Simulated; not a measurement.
# C3H8OSi: a spread of methods and bases

Aim: run C3H8OSi under a spread of inputs, and see what each costs and gives.

Method: the settings change from run to run; program: unnamed code, Gaussian basis.

## 1. The molecule

The structure was relaxed beforehand with PBE0-D4 in a triple-zeta def2 set.

SMILES `CC[SiH]1CO1`, 13 atoms, charge 0, spin multiplicity 1.

Atoms are counted from 1 here; the program's logs count them from 0.

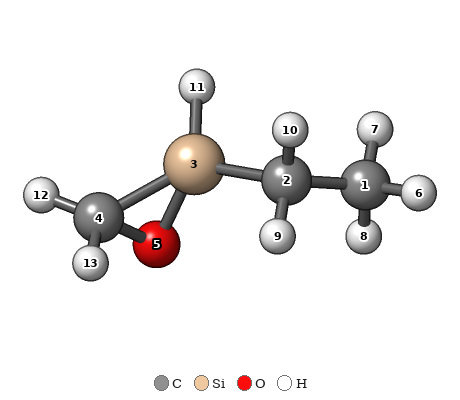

The structure; carbon grey, silicon light orange, oxygen red, hydrogen white; atoms are numbered from 1 in the order of the file.

As a file:

```csv
atom,x (Å),y (Å),z (Å)
C1,-1.58818,0.85053,0.88617
C2,-0.07209,0.71833,0.73569
Si3,0.43509,-0.83467,-0.14871
C4,1.70792,-0.91022,-1.42704
O5,0.28118,-0.87236,-1.80471
H6,-1.85439,1.76092,1.42824
H7,-2.01225,0.00633,1.43633
H8,-2.08114,0.88948,-0.08785
H9,0.33951,1.56795,0.18233
H10,0.41076,0.72403,1.71986
H11,0.00773,-2.06840,0.55641
H12,2.19432,-1.84183,-1.71000
H13,2.25193,-0.02480,-1.75202
```

## 2. rPW86-PBE/def2-TZVP

Set apart from the defaults: unrestricted orbitals, D3(BJ) dispersion.

Input file in.yaml:

```yaml
crystal:
  periodic: [false, false, false]
  atoms:
    - {symbol: C, position_ang: [-1.588181, 0.850530, 0.886170]}
    - {symbol: C, position_ang: [-0.072093, 0.718328, 0.735691]}
    - {symbol: Si, position_ang: [0.435092, -0.834670, -0.148712]}
    - {symbol: C, position_ang: [1.707925, -0.910221, -1.427041]}
    - {symbol: O, position_ang: [0.281183, -0.872361, -1.804713]}
    - {symbol: H, position_ang: [-1.854387, 1.760919, 1.428244]}
    - {symbol: H, position_ang: [-2.012246, 0.006332, 1.436328]}
    - {symbol: H, position_ang: [-2.081144, 0.889479, -0.087846]}
    - {symbol: H, position_ang: [0.339507, 1.567949, 0.182326]}
    - {symbol: H, position_ang: [0.410761, 0.724028, 1.719863]}
    - {symbol: H, position_ang: [0.007731, -2.068395, 0.556412]}
    - {symbol: H, position_ang: [2.194320, -1.841826, -1.710000]}
    - {symbol: H, position_ang: [2.251934, -0.024795, -1.752024]}
basis:
  gaussian: {orbitals: def2-TZVP}
magnetization: {spin_polarized: true, initial_magnetization: 0}
hamiltonian: {xc: {name: rPW86-PBE}, dispersion: d3bj}
output: {forces: true}
```

Started as:

```console
> dft run in.yaml --threads 4 --pin off --events-out ev --progress --plain --max-ram 10444MiB
```

Log, shortened:

```text
Functional definition: rPW86-PBE
  name "rPW86-PBE"
  cite "Murray, Lee & Langreth, J. Chem. Theory Comput. 5, 2754 (2009) doi:10.1021/ct900365q"
  cite "Perdew, Burke & Ernzerhof, Phys. Rev. Lett. 77, 3865 (1996) doi:10.1103/PhysRevLett.77.3865"
  parent pbe
[...]
1295 factors; their error is unknown
[...]
mean field -13187.71619025 eV, -484.6396310365 hartree, gradient 2.2e-5 eV, S^2 0.000000; 0 other end points of the search recorded, 0 dependent functions left out
[...]
reference -13187.71631141 eV, -484.6396354891 hartree; 24, 24 occupied and 185, 185 virtual orbitals, 1295 factors
Total energy: -13187.97764884 eV, -484.6492394627 hartree
Atom 0 at    -1.588181     0.850530     0.886170 Å, force    -0.200085     0.038925     0.028788 eV/Å
Atom 1 at    -0.072093     0.718328     0.735691 Å, force     0.150759     0.086838     0.047343 eV/Å
Atom 2 at     0.435092    -0.834670    -0.148712 Å, force    -0.019486    -0.158719     0.742465 eV/Å
Atom 3 at     1.707925    -0.910221    -1.427041 Å, force     0.738304    -0.032326     0.000190 eV/Å
Atom 4 at     0.281183    -0.872361    -1.804713 Å, force    -0.764535    -0.000690    -0.872826 eV/Å
Atom 5 at    -1.854387     1.760919     1.428244 Å, force    -0.049276     0.112625     0.068028 eV/Å
Atom 6 at    -2.012246     0.006332     1.436328 Å, force    -0.060671    -0.097025     0.066767 eV/Å
Atom 7 at    -2.081144     0.889479    -0.087846 Å, force    -0.069655     0.006988    -0.111492 eV/Å
Atom 8 at     0.339507     1.567949     0.182326 Å, force     0.052678     0.107605    -0.054203 eV/Å
Atom 9 at     0.410761     0.724028     1.719863 Å, force     0.057661     0.013384     0.116771 eV/Å
Atom 10 at     0.007731    -2.068395     0.556412 Å, force    -0.030871    -0.070665     0.042526 eV/Å
Atom 11 at     2.194320    -1.841826    -1.710000 Å, force     0.094613    -0.112612    -0.036588 eV/Å
Atom 12 at     2.251934    -0.024795    -1.752024 Å, force     0.100565     0.105671    -0.037769 eV/Å
Dipole moment:     0.076351     0.186893     0.416573 e Å
```

It took 8.5 s on 4 threads of Arm Neoverse V1, shared host.

Largest force 1.160 eV/Å, dipole 2.22 D, ⟨S²⟩ 0.000.

## 3. B97/def2-TZVPD

Set apart from the defaults: atoms shaken by 0.03 Å, density fitting with cc-pVTZ-jkfit.

Input file in.yaml:

```yaml
crystal:
  periodic: [false, false, false]
  atoms:
    - {symbol: C, position_ang: [-1.557255, 0.875520, 0.894046]}
    - {symbol: C, position_ang: [-0.057683, 0.662550, 0.728282]}
    - {symbol: Si, position_ang: [0.397771, -0.821541, -0.153849]}
    - {symbol: C, position_ang: [1.710686, -0.876052, -1.410692]}
    - {symbol: O, position_ang: [0.262418, -0.864028, -1.821200]}
    - {symbol: H, position_ang: [-1.841725, 1.744001, 1.451617]}
    - {symbol: H, position_ang: [-2.046806, -0.021189, 1.431715]}
    - {symbol: H, position_ang: [-2.060035, 0.923503, -0.119714]}
    - {symbol: H, position_ang: [0.269587, 1.584765, 0.187938]}
    - {symbol: H, position_ang: [0.389515, 0.771968, 1.714915]}
    - {symbol: H, position_ang: [-0.034260, -2.054243, 0.563140]}
    - {symbol: H, position_ang: [2.258590, -1.824195, -1.713445]}
    - {symbol: H, position_ang: [2.256472, -0.074887, -1.817142]}
basis:
  gaussian: {orbitals: def2-TZVPD, fitting: {mean_field: cc-pVTZ-jkfit}}
hamiltonian: {xc: {name: B97}}
output: {forces: true}
```

Same command.

Log:

```text
Functional definition: B97
  name "B97"
  cite "Becke, J. Chem. Phys. 107, 8554 (1997) doi:10.1063/1.475007"
  parameter cx = 0.1943
  parameter cx0 = 0.8094
  parameter cx1 = 0.5073
  parameter cx2 = 0.7481
  parameter css0 = 0.1737
  parameter css1 = 2.3487
  parameter css2 = -2.4868
  parameter cos0 = 0.9454
  parameter cos1 = 0.7471
  parameter cos2 = -4.5961
  exchange = spin_sum(e_x_unif_s*poly(b97_u_x, cx0, cx1, cx2)) + cx*exact_x
  correlation = spin_sum(e_c_pw_same_spin*poly(b97_u_same, css0, css1, css2))
      + integral(e_c_pw_opposite_spin*poly(b97_u_opposite, cos0, cos1, cos2))
677 factors; integrals over basis functions are off by at most 6.8e-1 eV
mean field evaluation 1: about -13152.3233 eV, gradient 7.7e1 eV
mean field evaluation 2: about -13132.4877 eV, gradient 1.2e2 eV
mean field evaluation 4: about -13165.0450 eV, gradient 7.7e0 eV
mean field evaluation 8: about -13165.1597 eV, gradient 1.9e-1 eV
mean field evaluation 16: about -13165.1598 eV, gradient 4.1e-5 eV
mean field -13165.15975507 eV, -483.8106973331 hartree, gradient 4.1e-5 eV, S^2 0.000000; 0 other end points of the search recorded, 0 dependent functions left out
the calculation of the forces begins
reference -13165.15979086 eV, -483.8106986483 hartree; 24, 24 occupied and 242, 242 virtual orbitals, 677 factors
Total energy: -13165.15979086 eV, -483.8106986483 hartree
Atom 0 at    -1.557255     0.875520     0.894046 Å, force    -1.918579    -2.431209    -0.708675 eV/Å
Atom 1 at    -0.057683     0.662550     0.728282 Å, force    -0.459705     2.923309     0.457392 eV/Å
Atom 2 at     0.397771    -0.821541    -0.153849 Å, force     0.768128    -1.316588    -0.837857 eV/Å
Atom 3 at     1.710686    -0.876052    -1.410692 Å, force    -0.001022    -2.334302    -0.124339 eV/Å
Atom 4 at     0.262418    -0.864028    -1.821200 Å, force     0.181398    -0.014536     0.191442 eV/Å
Atom 5 at    -1.841725     1.744001     1.451617 Å, force     0.066327     0.705994     0.342492 eV/Å
Atom 6 at    -2.046806    -0.021189     1.431715 Å, force     0.601342     1.192136    -0.686042 eV/Å
Atom 7 at    -2.060035     0.923503    -0.119714 Å, force     0.403566     0.048608     1.014551 eV/Å
Atom 8 at     0.269587     1.584765     0.187938 Å, force     0.308884    -0.715819     0.064891 eV/Å
Atom 9 at     0.389515     0.771968     1.714915 Å, force     0.388251    -0.367050     0.193337 eV/Å
Atom 10 at    -0.034260    -2.054243     0.563140 Å, force     0.070947     0.077202    -0.112684 eV/Å
Atom 11 at     2.258590    -1.824195    -1.713445 Å, force    -0.901887     0.781500     0.471037 eV/Å
Atom 12 at     2.256472    -0.074887    -1.817142 Å, force     0.492351     1.450753    -0.265546 eV/Å
Dipole moment:     0.062852     0.223621     0.463354 e Å
```

Run time: 7 s. Hardware: 4 threads of Arm Neoverse V1, shared host.

Largest force 3.177 eV/Å, dipole 2.49 D.

## 4. HF/ANO-RCC-VTZP

This run has multiplicity 3, atoms shaken by 0.03 Å, high accuracy, the search for lower states set to full.

Input file in.yaml:

```yaml
crystal:
  periodic: [false, false, false]
  atoms:
    - {symbol: C, position_ang: [-1.564046, 0.874706, 0.847361]}
    - {symbol: C, position_ang: [-0.137017, 0.754364, 0.758151]}
    - {symbol: Si, position_ang: [0.409910, -0.816155, -0.165777]}
    - {symbol: C, position_ang: [1.719740, -0.941961, -1.446101]}
    - {symbol: O, position_ang: [0.261855, -0.835039, -1.791993]}
    - {symbol: H, position_ang: [-1.853862, 1.714686, 1.419685]}
    - {symbol: H, position_ang: [-1.999802, -0.007788, 1.406790]}
    - {symbol: H, position_ang: [-2.037388, 0.952566, -0.036554]}
    - {symbol: H, position_ang: [0.356416, 1.617637, 0.188730]}
    - {symbol: H, position_ang: [0.423713, 0.747601, 1.735500]}
    - {symbol: H, position_ang: [0.053088, -2.067810, 0.521327]}
    - {symbol: H, position_ang: [2.220594, -1.836332, -1.693157]}
    - {symbol: H, position_ang: [2.233159, -0.023157, -1.769009]}
basis:
  gaussian: {orbitals: ANO-RCC-VTZP}
magnetization: {spin_polarized: true, initial_magnetization: 2}
hamiltonian: {xc: {name: HF}}
accuracy: high
scf: {lower_state_search: full}
output: {forces: true}
```

Launched as before.

Log, shortened:

```text
Functional definition: HF
  name "HF"
  cite "Fock, Z. Phys. 61, 126 (1930) doi:10.1007/BF01340294"
  parent pbe
[...]
5131 factors; integrals over basis functions are off by at most 3.4e-9 eV
[...]
mean field -13133.27576248 eV, -482.6389822172 hartree, gradient 1.9e-8 eV, S^2 2.025458; 8 other end points of the search recorded, 0 dependent functions left out
[...]
reference -13133.27576248 eV, -482.6389822172 hartree; 25, 23 occupied and 241, 243 virtual orbitals, 5131 factors
Total energy: -13133.27576248 eV, -482.6389822172 hartree
Relativity: scalar
Atom 0 at    -1.564046     0.874706     0.847361 Å, force    -1.960311    -1.243978     4.099912 eV/Å
Atom 1 at    -0.137017     0.754364     0.758151 Å, force     4.389885     0.540148    -1.181858 eV/Å
Atom 2 at     0.409910    -0.816155    -0.165777 Å, force    -2.640558     0.276795     7.175943 eV/Å
Atom 3 at     1.719740    -0.941961    -1.446101 Å, force     0.655323     1.756695    -7.330379 eV/Å
Atom 4 at     0.261855    -0.835039    -1.791993 Å, force     3.409581    -0.467789     0.548293 eV/Å
Atom 5 at    -1.853862     1.714686     1.419685 Å, force    -0.379947     1.027592     0.638462 eV/Å
Atom 6 at    -1.999802    -0.007788     1.406790 Å, force     0.433076     1.006396    -0.819816 eV/Å
Atom 7 at    -2.037388     0.952566    -0.036554 Å, force    -1.458521     0.070944    -3.102808 eV/Å
Atom 8 at     0.356416     1.617637     0.188730 Å, force    -0.901633    -1.029237     0.787552 eV/Å
Atom 9 at     0.423713     0.747601     1.735500 Å, force    -1.079786    -0.158411    -1.158247 eV/Å
Atom 10 at     0.053088    -2.067810     0.521327 Å, force    -0.448738    -0.126320    -0.630320 eV/Å
Atom 11 at     2.220594    -1.836332    -1.693157 Å, force     0.112208    -1.008612     0.180704 eV/Å
Atom 12 at     2.233159    -0.023157    -1.769009 Å, force    -0.130579    -0.644224     0.792563 eV/Å
Dipole moment:     0.258779     0.121384    -0.370703 e Å
```

Run time: 5.3 min. Hardware: 4 threads of Arm Neoverse V1, shared host; peak memory 3 GiB.

Largest force 7.651 eV/Å, dipole 2.25 D, ⟨S²⟩ 2.025.

## 5. SPW92/def2-SVP

Options: multiplicity 3, restricted open-shell orbitals.

Input file in.yaml:

```yaml
crystal:
  periodic: [false, false, false]
  atoms:
    - {symbol: C, position_ang: [-1.588181, 0.850530, 0.886170]}
    - {symbol: C, position_ang: [-0.072093, 0.718328, 0.735691]}
    - {symbol: Si, position_ang: [0.435092, -0.834670, -0.148712]}
    - {symbol: C, position_ang: [1.707925, -0.910221, -1.427041]}
    - {symbol: O, position_ang: [0.281183, -0.872361, -1.804713]}
    - {symbol: H, position_ang: [-1.854387, 1.760919, 1.428244]}
    - {symbol: H, position_ang: [-2.012246, 0.006332, 1.436328]}
    - {symbol: H, position_ang: [-2.081144, 0.889479, -0.087846]}
    - {symbol: H, position_ang: [0.339507, 1.567949, 0.182326]}
    - {symbol: H, position_ang: [0.410761, 0.724028, 1.719863]}
    - {symbol: H, position_ang: [0.007731, -2.068395, 0.556412]}
    - {symbol: H, position_ang: [2.194320, -1.841826, -1.710000]}
    - {symbol: H, position_ang: [2.251934, -0.024795, -1.752024]}
basis:
  gaussian: {orbitals: def2-SVP}
magnetization: {spin_polarized: false, initial_magnetization: 2}
hamiltonian: {xc: {name: SPW92}}
output: {forces: true}
```

The command is unchanged.

Log, shortened:

```text
Functional definition: SPW92
  name "SPW92"
  cite "Dirac, Proc. Camb. Phil. Soc. 26, 376 (1930) doi:10.1017/S0305004100016108"
  cite "Slater, Phys. Rev. 81, 385 (1951) doi:10.1103/PhysRev.81.385"
  cite "Perdew & Wang, Phys. Rev. B 45, 13244 (1992) doi:10.1103/PhysRevB.45.13244"
[...]
1277 factors; their error is unknown
[...]
mean field -13076.59329385 eV, -480.5559399159 hartree, gradient 1.3e-5 eV, S^2 2.000000; 8 other end points of the search recorded, 0 dependent functions left out
[...]
reference -13076.59332628 eV, -480.5559411077 hartree; 25, 23 occupied and 89, 91 virtual orbitals, 1277 factors
Total energy: -13076.59332628 eV, -480.5559411077 hartree
Atom 0 at    -1.588181     0.850530     0.886170 Å, force     0.819060    -0.397859    -0.381815 eV/Å
Atom 1 at    -0.072093     0.718328     0.735691 Å, force    -0.718034     0.273545    -0.040458 eV/Å
[...]
Atom 3 at     1.707925    -0.910221    -1.427041 Å, force    -0.239005     0.140925    -5.621227 eV/Å
Atom 4 at     0.281183    -0.872361    -1.804713 Å, force     2.638593    -0.420746    -1.032985 eV/Å
Atom 5 at    -1.854387     1.760919     1.428244 Å, force    -0.137729     0.798097     0.517983 eV/Å
Atom 6 at    -2.012246     0.006332     1.436328 Å, force    -0.219737    -0.454397     0.278434 eV/Å
Atom 7 at    -2.081144     0.889479    -0.087846 Å, force    -0.310275    -0.012198    -0.560922 eV/Å
Atom 8 at     0.339507     1.567949     0.182326 Å, force     0.269800     0.535756    -0.299667 eV/Å
Atom 9 at     0.410761     0.724028     1.719863 Å, force     0.249473    -0.009985     0.434553 eV/Å
Atom 10 at     0.007731    -2.068395     0.556412 Å, force    -0.276091    -0.196404    -0.259977 eV/Å
Atom 11 at     2.194320    -1.841826    -1.710000 Å, force     0.479290    -0.872755     0.149715 eV/Å
Atom 12 at     2.251934    -0.024795    -1.752024 Å, force     0.530371     0.939845     0.326172 eV/Å
Dipole moment:     0.316084     0.201958    -0.169860 e Å
```

It took 4.2 s on 4 threads of Arm Neoverse V1, shared host.

Largest force 7.194 eV/Å, dipole 1.98 D.

## 6. SVWN5/6-31++G**

Set apart from the defaults: atoms shaken by 0.15 Å.

Input file in.yaml:

```yaml
crystal:
  periodic: [false, false, false]
  atoms:
    - {symbol: C, position_ang: [-1.401344, 0.744748, 0.929948]}
    - {symbol: C, position_ang: [0.246002, 1.016589, 0.800278]}
    - {symbol: Si, position_ang: [0.509925, -1.207499, -0.153042]}
    - {symbol: C, position_ang: [1.797697, -1.088112, -1.538979]}
    - {symbol: O, position_ang: [0.241015, -0.681507, -1.942502]}
    - {symbol: H, position_ang: [-2.032042, 1.816908, 1.394840]}
    - {symbol: H, position_ang: [-2.201877, -0.263837, 1.308000]}
    - {symbol: H, position_ang: [-2.158955, 0.615525, -0.081784]}
    - {symbol: H, position_ang: [0.442727, 1.501385, 0.036786]}
    - {symbol: H, position_ang: [0.355527, 0.363045, 1.680319]}
    - {symbol: H, position_ang: [-0.000525, -2.109108, 0.548209]}
    - {symbol: H, position_ang: [2.295367, -1.890167, -1.592005]}
    - {symbol: H, position_ang: [2.269076, 0.109708, -1.890711]}
basis:
  gaussian: {orbitals: "6-31++G**"}
hamiltonian: {xc: {name: SVWN5}}
output: {forces: true}
```

Launched as before.

Log, shortened:

```text
Functional definition: SVWN5
  name "SVWN5"
  cite "Dirac, Proc. Camb. Phil. Soc. 26, 376 (1930) doi:10.1017/S0305004100016108"
  cite "Slater, Phys. Rev. 81, 385 (1951) doi:10.1103/PhysRev.81.385"
  cite "Vosko, Wilk & Nusair, Can. J. Phys. 58, 1200 (1980) doi:10.1139/p80-159"
[...]
1465 factors; their error is unknown
[...]
mean field -13079.41955761 eV, -480.6598031931 hartree, gradient 2.2e-5 eV, S^2 0.000000; 0 other end points of the search recorded, 0 dependent functions left out
[...]
reference -13079.41964544 eV, -480.6598064210 hartree; 24, 24 occupied and 123, 123 virtual orbitals, 1465 factors
Total energy: -13079.41964544 eV, -480.6598064210 hartree
Atom 0 at    -1.401344     0.744748     0.929948 Å, force    -5.528172     1.524334    -1.652544 eV/Å
Atom 1 at     0.246002     1.016589     0.800278 Å, force    -7.259770   -11.085524     7.788351 eV/Å
[...]
Atom 3 at     1.797697    -1.088112    -1.538979 Å, force    -5.602937    11.821332     0.773320 eV/Å
Atom 4 at     0.241015    -0.681507    -1.942502 Å, force     2.148233    -3.412128     2.705863 eV/Å
Atom 5 at    -2.032042     1.816908     1.394840 Å, force     1.854883    -3.046982    -0.859381 eV/Å
Atom 6 at    -2.201877    -0.263837     1.308000 Å, force     3.347487     2.328689     0.213456 eV/Å
Atom 7 at    -2.158955     0.615525    -0.081784 Å, force     2.579928     0.968326     1.363487 eV/Å
Atom 8 at     0.442727     1.501385     0.036786 Å, force     2.980235     5.269709    -7.410213 eV/Å
Atom 9 at     0.355527     0.363045     1.680319 Å, force     2.082997     1.631858     0.458957 eV/Å
Atom 10 at    -0.000525    -2.109108     0.548209 Å, force    -3.115216    -5.717717     3.699610 eV/Å
Atom 11 at     2.295367    -1.890167    -1.592005 Å, force     3.918473    -7.046852    -2.285814 eV/Å
Atom 12 at     2.269076     0.109708    -1.890711 Å, force    -0.620979    -4.021939     1.594185 eV/Å
Dipole moment:     0.255119    -0.425815     0.349716 e Å
```

Wall time 1.2 s (4 threads of Arm Neoverse V1, shared host).

Largest force 15.370 eV/Å, dipole 2.92 D.

## 7. PBE-QIDH/def2-TZVPD

This run has multiplicity 3, atoms shaken by 0.08 Å, a point charge of -1.00 e beside it, the search for lower states set to light.

Input file in.yaml:

```yaml
crystal:
  periodic: [false, false, false]
  atoms:
    - {symbol: C, position_ang: [-1.706823, 0.880999, 1.072582]}
    - {symbol: C, position_ang: [-0.173395, 0.733435, 0.657453]}
    - {symbol: Si, position_ang: [0.388065, -0.808471, -0.128405]}
    - {symbol: C, position_ang: [1.790781, -1.074031, -1.417123]}
    - {symbol: O, position_ang: [0.347489, -0.966831, -1.759453]}
    - {symbol: H, position_ang: [-1.695046, 1.705950, 1.404794]}
    - {symbol: H, position_ang: [-2.001583, -0.029563, 1.375211]}
    - {symbol: H, position_ang: [-2.217583, 0.911030, -0.219574]}
    - {symbol: H, position_ang: [0.412837, 1.432841, 0.206741]}
    - {symbol: H, position_ang: [0.457873, 0.700177, 1.776829]}
    - {symbol: H, position_ang: [-0.091089, -2.042163, 0.526154]}
    - {symbol: H, position_ang: [2.079185, -1.766271, -1.678922]}
    - {symbol: H, position_ang: [2.238488, -0.091850, -1.642954]}
basis:
  gaussian: {orbitals: def2-TZVPD, point_charges: [{charge: -1.00, position_ang: [6.798, 0.300, -0.623]}]}
magnetization: {spin_polarized: true, initial_magnetization: 2}
hamiltonian: {xc: {name: PBE-QIDH}}
scf: {lower_state_search: light}
```

Launched as before.

Log, shortened:

```text
Functional definition: PBE-QIDH
  name "PBE-QIDH"
  cite "Brémond, Sancho-García, Pérez-Jiménez & Adamo, J. Chem. Phys. 141, 031101 (2014) doi:10.1063/1.4890314"
  cite "Perdew, Burke & Ernzerhof, Phys. Rev. Lett. 77, 3865 (1996) doi:10.1103/PhysRevLett.77.3865"
[...]
1812 factors; integrals over basis functions are off by at most 1.2e-3 eV
[...]
mean field -13136.25856316 eV, -482.7485981201 hartree, gradient 5.5e-6 eV, S^2 2.014613; 0 other end points of the search recorded, 0 dependent functions left out
9 core orbitals not correlated: weight in the atoms' cores, before any rotation towards them, 1.000 or more for the frozen orbitals, at most 0.000 for the correlated occupied ones
reference -13136.25858659 eV, -482.7485989813 hartree; 16, 14 occupied and 241, 243 virtual orbitals, 1812 factors
second order -25.82586176 eV of doubles, -0.00000000 eV of singles
Total energy: -13144.86720718 eV, -483.0649599528 hartree
```

It took 14 s on 4 threads of Arm Neoverse V1, shared host; peak memory 1.1 GiB.

⟨S²⟩ 2.015.

(Part 1 of 2 ends here.)
